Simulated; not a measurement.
# Neighbours in LaFeO₃, shell by shell

LaFeO₃, cubic, space group Pm3̄m (No. 221), with a = 3.806 Å. The picture shows the structure after relaxing cell and atoms with PBEsol.

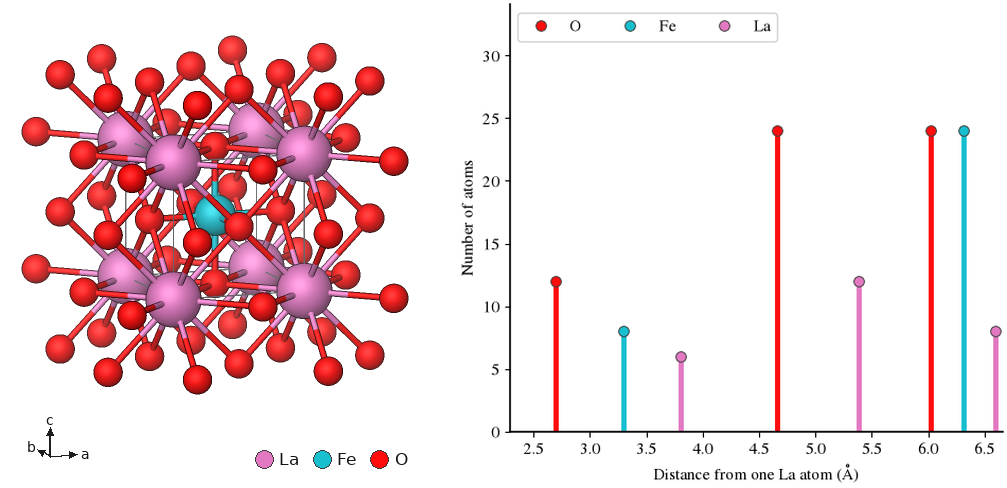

Counting outward from one La, the atoms come in shells: 12 O at 2.69 Å, 8 Fe at 3.30 Å, 6 La at 3.81 Å and 24 O at 4.66 Å. These are the distances at which a pair distribution function of the crystal peaks. The nearest other La atoms lie 3.81 Å away, 1.41 times as far as the first shell.

| distance (Å) | element | atoms |
| --- | --- | --- |
| 2.692 | O | 12 |
| 3.296 | Fe | 8 |
| 3.806 | La | 6 |
| 4.662 | O | 24 |
| 5.383 | La | 12 |
| 6.018 | O | 24 |
| 6.312 | Fe | 24 |
| 6.593 | La | 8 |

Measured cost: 26 s on 4 threads of Arm Neoverse N1, shared host (cell relaxation, PBEsol, spin-polarised, LaFeO3, 5 atoms, k-mesh 8×8×8, cutoff 420 eV).
